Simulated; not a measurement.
# V_O(1) in Li₅SbO₅: formation energy and charge states

An O vacancy (V_O(1)) in Li₅SbO₅ (C2/m), in a supercell of 88 atoms. The total energies were computed with r²SCAN, at geometries from PBEsol. The number in brackets tells inequivalent sites apart, in the order of the run's input. Formation energies are given with chemical potentials of the pure elements. For O this is the O-rich limit, where the defect costs the most; other conditions shift all charge states alike. The solid line is the lowest formation energy, dotted lines continue each charge state, and the slope is the charge.

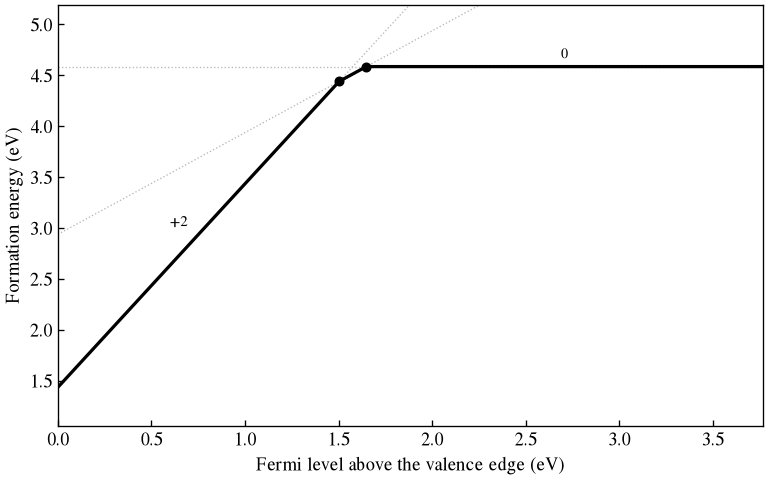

From the valence edge to the conduction edge the lowest charge state goes +2 → +1 → 0. The transition levels are ε(+2/+1) = 1.50 eV and ε(+1/0) = 1.65 eV above the valence edge. The range of +1 is narrower than the shift that the finite-size corrections give these levels, so it is uncertain.

| charge state | formation energy at the valence edge (eV) | at the conduction edge (eV) |
| --- | --- | --- |
| +2 | 1.43 | 8.97 |
| +1 | 2.94 | 6.70 |
| 0 | 4.59 | 4.59 |

Charge states from +2 to −1 were run. In charge state −1 carriers would sit in a band of the host, so it is left out. Charged states carry corrections for the periodic images and the potential's zero, of up to 0.55 eV. The gap is 3.77 eV in r²SCAN, as a rule still less than the measured one. Whether Li₅SbO₅ takes this structure at room conditions isn't tested here.

Measured cost of this study's runs, whether or not they are used above, all on 4 threads of Arm Neoverse V2, shared host:

| run | level | formula | atoms | charge | k-mesh | cutoff | wall time |
| --- | --- | --- | --- | --- | --- | --- | --- |
| SCF | r2SCAN, spin-polarised | Li40Sb8O39 | 87 | -1 | 1×1×1 | 500 eV | 1.7 min |
| SCF | r2SCAN | Li40Sb8O39 | 87 | 0 | 1×1×1 | 500 eV | 34 s |
| SCF | r2SCAN, spin-polarised | Li40Sb8O39 | 87 | +1 | 1×1×1 | 500 eV | 96 s |
| SCF | r2SCAN | Li40Sb8O39 | 87 | +2 | 1×1×1 | 500 eV | 32 s |
| SCF and bands | r2SCAN | Li5SbO5 | 11 | 0 | 2×2×2 | 500 eV | 16 s |
| place-levels (post-processing) | r2SCAN | Li40Sb8O39 | 87 | 0 | – | – | 0.24 s |

Each time is that of one step. Some steps read the files of earlier runs, which need not all be listed here.
